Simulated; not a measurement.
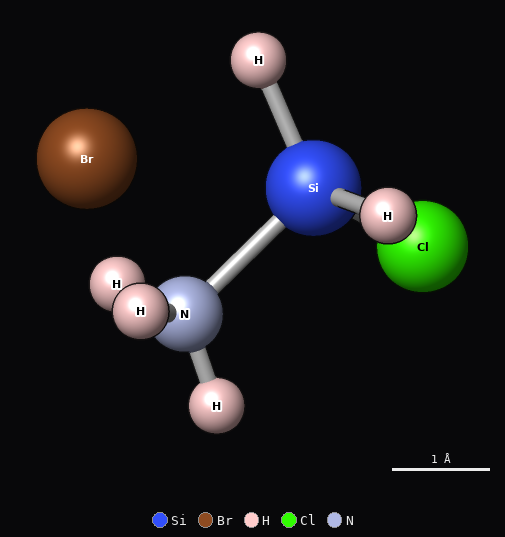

Figure 1. The input geometry (ball-and-stick view, seen at a tilt). Bond lengths as drawn: Cl–Si 1.99 Å, H–N 1.02 to 1.10 Å, H–Si 1.44 to 1.47 Å and N–Si 1.87 Å.

# Run report: SiNH$_{5}$BrCl, geometry relaxation

The run: geometry relaxation of SiNH$_{5}$BrCl. Method and program: RKS PBE0-D4/def2-SVP.

The input holds or restrains some coordinates.

The program's output:
```
Functional definition: PBE0
  name "PBE0"
  cite "Adamo & Barone, J. Chem. Phys. 110, 6158 (1999) doi:10.1063/1.478522"
  cite "Perdew, Burke & Ernzerhof, Phys. Rev. Lett. 77, 3865 (1996) doi:10.1103/PhysRevLett.77.3865"
  parent pbe
  parameter a = 0.25
  parameter kappa = 0.804
  parameter beta = 0.06672455060314922
  exchange = (1 - a)*pbe_x(kappa = kappa, mu = beta*pi^2/3) + a*exact_x
  correlation = pbe_c(beta = beta)
1104 factors; integrals over basis functions are off by at most 2.9e-4 eV
mean field evaluation 1: about -91983.5717 eV, gradient 3.8e1 eV
mean field evaluation 2: about -91982.6245 eV, gradient 4.4e1 eV
mean field evaluation 4: about -91986.5366 eV, gradient 2.0e0 eV
mean field evaluation 8: about -91986.5512 eV, gradient 6.7e-2 eV
mean field -91986.55121666 eV, -3380.4434064885 hartree, gradient 2.0e-5 eV, S^2 0.000000; 0 other end points of the search recorded, 0 dependent functions left out
the calculation of the forces begins
reference -91986.55124095 eV, -3380.4434073811 hartree; 39, 39 occupied and 68, 68 virtual orbitals, 1104 factors
relax step   1: F+E_penalty+E_count = -91986.75459563 eV  Δ(F+E_penalty+E_count) = +0.000e0 eV  max|allowed force component| = 1.000e0 eV/Å  Δτ_max = 0.0000 Å  (25 SCF iters, accepted)
  distance Si 0 - N 6 held at 1.872441 Å   reaction = +6.1115e-1 eV/Å
  distance Br 1 - H 5 held at 1.978150 Å   reaction = +2.8882e-1 eV/Å
  distance Si 0 - Br 1 held at 3.108687 Å   reaction = -1.6916e-1 eV/Å
  distance H 5 - N 6 held at 1.103215 Å   reaction = +2.6699e-1 eV/Å
these checks for a lower state are left out or cut short: starts, cluster_reference, orbital_swaps, neighbouring_geometries, increment
1104 factors; integrals over basis functions are off by at most 3.3e-4 eV
mean field evaluation 16: about -91986.5763 eV, gradient 3.7e0 eV
mean field -91986.60785376 eV, -3380.4454878636 hartree, gradient 6.5e-5 eV, S^2 0.000000; 0 other end points of the search recorded, 0 dependent functions left out
the calculation of the forces begins
reference -91986.60787817 eV, -3380.4454887606 hartree; 39, 39 occupied and 68, 68 virtual orbitals, 1104 factors
relax step   2: F+E_penalty+E_count = -91986.80993598 eV  Δ(F+E_penalty+E_count) = -5.534e-2 eV  max|allowed force component| = 1.107e-1 eV/Å  Δτ_max = 0.0558 Å  (24 SCF iters, accepted)
  distance Si 0 - N 6 held at 1.872441 Å   reaction = +1.3874e-1 eV/Å
  distance Br 1 - H 5 held at 1.978150 Å   reaction = +1.9833e-1 eV/Å
  distance Si 0 - Br 1 held at 3.108687 Å   reaction = -6.0074e-2 eV/Å
  distance H 5 - N 6 held at 1.103215 Å   reaction = -1.7869e-2 eV/Å
these checks for a lower state are left out or cut short: starts, cluster_reference, orbital_swaps, neighbouring_geometries, increment
1104 factors; integrals over basis functions are off by at most 3.3e-4 eV
mean field -91986.60947208 eV, -3380.4455473357 hartree, gradient 5.6e-5 eV, S^2 0.000000; 0 other end points of the search recorded, 0 dependent functions left out
the calculation of the forces begins
reference -91986.60949650 eV, -3380.4455482329 hartree; 39, 39 occupied and 68, 68 virtual orbitals, 1104 factors
relax step   3: F+E_penalty+E_count = -91986.81157655 eV  Δ(F+E_penalty+E_count) = -1.641e-3 eV  max|allowed force component| = 4.317e-2 eV/Å  Δτ_max = 0.0184 Å  (25 SCF iters, accepted)
  distance Si 0 - N 6 held at 1.872441 Å   reaction = +1.1379e-1 eV/Å
  distance Br 1 - H 5 held at 1.978150 Å   reaction = +1.9092e-1 eV/Å
  distance Si 0 - Br 1 held at 3.108687 Å   reaction = -6.5315e-2 eV/Å
  distance H 5 - N 6 held at 1.103215 Å   reaction = -1.3297e-2 eV/Å
these checks for a lower state are left out or cut short: starts, cluster_reference, orbital_swaps, neighbouring_geometries, increment
1104 factors; integrals over basis functions are off by at most 3.4e-4 eV
mean field -91986.60967902 eV, -3380.4455549405 hartree, gradient 1.8e-5 eV, S^2 0.000000; 0 other end points of the search recorded, 0 dependent functions left out
the calculation of the forces begins
reference -91986.60970344 eV, -3380.4455558379 hartree; 39, 39 occupied and 68, 68 virtual orbitals, 1104 factors
relax step   4: F+E_penalty+E_count = -91986.81175652 eV  Δ(F+E_penalty+E_count) = -1.800e-4 eV  max|allowed force component| = 9.385e-3 eV/Å  Δτ_max = 0.0044 Å  (22 SCF iters, accepted)
  distance Si 0 - N 6 held at 1.872441 Å   reaction = +1.0451e-1 eV/Å
  distance Br 1 - H 5 held at 1.978150 Å   reaction = +1.8142e-1 eV/Å
  distance Si 0 - Br 1 held at 3.108687 Å   reaction = -5.5995e-2 eV/Å
  distance H 5 - N 6 held at 1.103215 Å   reaction = -2.5040e-2 eV/Å
1104 factors; integrals over basis functions are off by at most 3.4e-4 eV
mean field evaluation 32: about -91986.6025 eV, gradient 6.5e-2 eV
```

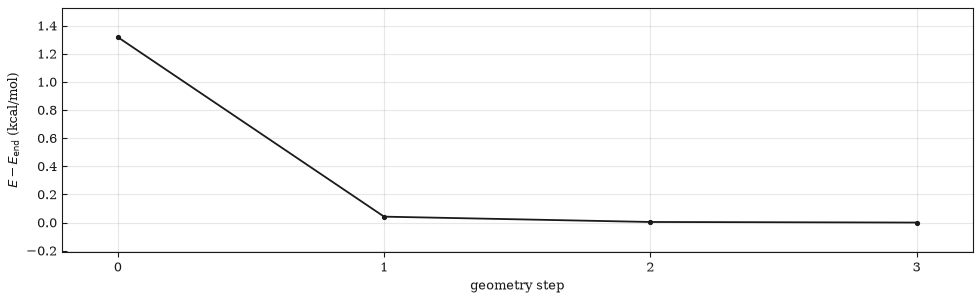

Figure 2. Progress of the restrained relaxation, step by step (the first geometry is step 0 here and step 1 in the log).

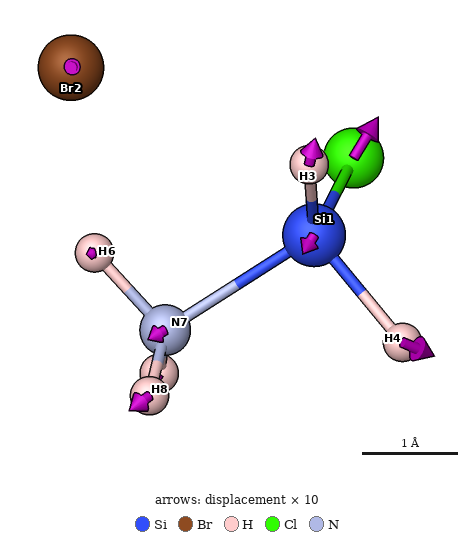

Figure 3. The starting structure with the displacements as pink arrows, magnified 10 times (ball-and-stick view, seen on its broad side). The two geometries are laid on each other by the best rigid fit. After 3 geometry steps the energy has fallen by 1.32 kcal/mol. The largest force component goes from 1 to 0.0094 eV/Å. The largest move after the best rigid fit is that of Cl5, 0.053 Å. By element the largest moves are Cl 0.053 Å, H 0.044 Å, Si 0.026 Å, N 0.024 Å, Br 0.018 Å. Among the contacts that change: Si1–Cl5 1.988 → 2.039 Å, Si1–H3 1.440 → 1.470 Å, Si1–H4 1.471 → 1.494 Å, N7–H8 1.015 → 1.024 Å. Among the angles that change: H3–Si1–Cl5 123.9° → 120.6°. (Atoms are counted from 1 in the order of the input.)

```
mean field -91986.60967902 eV, -3380.4455549405 hartree, gradient 1.8e-5 eV, S^2 0.000000; 1 other end points of the search recorded, 0 dependent functions left out
the calculation of the forces begins
reference -91986.60970344 eV, -3380.4455558379 hartree; 39, 39 occupied and 68, 68 virtual orbitals, 1104 factors
Total energy: -91986.81178094 eV, -3380.4529820491 hartree
Atom 0 at    -0.741377     0.467145    -0.416907 Å, force     0.016217    -0.028568     0.099742 eV/Å
Atom 1 at     1.725296    -0.962353    -1.656259 Å, force    -0.012897    -0.012081     0.145417 eV/Å
Atom 2 at    -1.181362    -0.456925    -1.472760 Å, force    -0.002439     0.006840     0.001210 eV/Å
Atom 3 at    -1.901562     0.863091     0.437534 Å, force     0.000870    -0.001266    -0.002056 eV/Å
Atom 4 at     0.178382     2.224418    -0.890806 Å, force    -0.000902    -0.001602    -0.001748 eV/Å
Atom 5 at     1.080219    -0.827384     0.208878 Å, force     0.081244    -0.024258    -0.188180 eV/Å
Atom 6 at     0.303316    -0.405517     0.868827 Å, force    -0.071991     0.048895    -0.054992 eV/Å
Atom 7 at    -0.187484    -1.143774     1.380577 Å, force    -0.003848     0.007691     0.000813 eV/Å
Atom 8 at     0.724573     0.241300     1.540915 Å, force    -0.006254     0.004348    -0.000208 eV/Å
Dipole moment:    -0.864399     0.129673     1.356344 e Å
```

Trajectory as extended XYZ (Å, eV, eV/Å), 4 frames, from step=1 to step=4:
```
9
Properties=species:S:1:pos:R:3:forces:R:3 step=1 energy=-91986.75460
Si   -0.7403    0.4829   -0.4370    0.0063  -0.8084   0.8109
Br    1.7172   -0.9781   -1.6577    0.0145  -0.0080   0.0948
H    -1.1772   -0.4528   -1.4405   -0.1499  -0.3437  -0.5577
H    -1.8827    0.8261    0.4244   -0.3901   0.2134   0.1993
Cl    0.1803    2.1962   -0.8463    0.4864   1.0004  -0.3520
H     1.0756   -0.8186    0.2067    0.0234   0.0064  -0.1657
N     0.2968   -0.3860    0.8574    0.1158  -0.0305  -0.3649
H    -0.1919   -1.1177    1.3642   -0.1912  -0.2506   0.1654
H     0.7222    0.2480    1.5288    0.0848   0.2210   0.1698
9
Properties=species:S:1:pos:R:3:forces:R:3 step=2 energy=-91986.80994
Si   -0.7429    0.4694   -0.4113    0.1143   0.0736   0.0887
Br    1.7170   -0.9642   -1.6594    0.0082  -0.0204   0.1498
H    -1.1713   -0.4534   -1.4627   -0.0457  -0.0892  -0.1068
H    -1.9135    0.8625    0.4237   -0.0125   0.0257   0.0743
Cl    0.1803    2.2263   -0.8932   -0.0353  -0.0547   0.0359
H     1.0795   -0.8256    0.2081    0.0860  -0.0239  -0.2166
N     0.3044   -0.4052    0.8710   -0.0811   0.0894  -0.1167
H    -0.1816   -1.1458    1.3797   -0.0572  -0.0585   0.0446
H     0.7282    0.2360    1.5442    0.0235   0.0581   0.0468
9
Properties=species:S:1:pos:R:3:forces:R:3 step=3 energy=-91986.81158
Si   -0.7427    0.4655   -0.4175    0.0405   0.0202   0.1243
Br    1.7265   -0.9600   -1.6565   -0.0184  -0.0146   0.1480
H    -1.1797   -0.4593   -1.4727   -0.0120  -0.0046  -0.0082
H    -1.9010    0.8659    0.4369   -0.0095  -0.0137  -0.0060
Cl    0.1780    2.2238   -0.8891   -0.0047  -0.0112  -0.0066
H     1.0764   -0.8287    0.2071    0.0970  -0.0183  -0.1822
N     0.3025   -0.4049    0.8694   -0.0752   0.0256  -0.0760
H    -0.1871   -1.1429    1.3820   -0.0129   0.0026   0.0093
H     0.7271    0.2406    1.5404   -0.0050   0.0140  -0.0025
9
Properties=species:S:1:pos:R:3:forces:R:3 step=4 energy=-91986.81176
Si   -0.7414    0.4671   -0.4169    0.0162  -0.0286   0.0997
Br    1.7253   -0.9624   -1.6563   -0.0129  -0.0121   0.1454
H    -1.1814   -0.4569   -1.4728   -0.0024   0.0068   0.0012
H    -1.9016    0.8631    0.4375    0.0009  -0.0013  -0.0021
Cl    0.1784    2.2244   -0.8908   -0.0009  -0.0016  -0.0017
H     1.0802   -0.8274    0.2089    0.0812  -0.0243  -0.1882
N     0.3033   -0.4055    0.8688   -0.0720   0.0489  -0.0550
H    -0.1875   -1.1438    1.3806   -0.0038   0.0077   0.0008
H     0.7246    0.2413    1.5409   -0.0063   0.0043  -0.0002
```

This output came from the following input.

Input:
```yaml
crystal:
  periodic: [false, false, false]
  atoms:
    - {symbol: Si, position_ang: [-0.740300, 0.482900, -0.437000]}
    - {symbol: Br, position_ang: [1.717200, -0.978100, -1.657700]}
    - {symbol: H, position_ang: [-1.177200, -0.452800, -1.440500]}
    - {symbol: H, position_ang: [-1.882700, 0.826100, 0.424400]}
    - {symbol: Cl, position_ang: [0.180300, 2.196200, -0.846300]}
    - {symbol: H, position_ang: [1.075600, -0.818600, 0.206700]}
    - {symbol: N, position_ang: [0.296800, -0.386000, 0.857400]}
    - {symbol: H, position_ang: [-0.191900, -1.117700, 1.364200]}
    - {symbol: H, position_ang: [0.722200, 0.248000, 1.528800]}
basis:
  gaussian: {orbitals: def2-SVP}
hamiltonian: {xc: pbe0, dispersion: d4}
relax: {f_tol: 0.04, max_steps: 150, escape_saddle: false, constraints: [{distance: [0, 6]}, {distance: [1, 5]}, {distance: [0, 1]}, {distance: [5, 6]}]}
```

Run as:
```bash
dft run in.yaml --threads 8 --pin off --events-out ev --progress --plain --max-ram 19148MiB
```

Summary:

```csv
quantity,value
outcome,converged under the restraints of the input
total energy,−91986.8118 eV
mean-field energy,−91986.6097 eV
dispersion energy,−0.2021 eV
SCF solution under orbital rotations,stable
"largest force (length of the vector) at the end, held atoms and coordinates included",0.206 eV/Å
dipole moment,7.75 D
hardware,"8 threads of Intel Xeon, 31 GiB of memory available, shared host"
wall time,2.9 s (CPU time 17 s)
peak memory,0.28 GiB
```
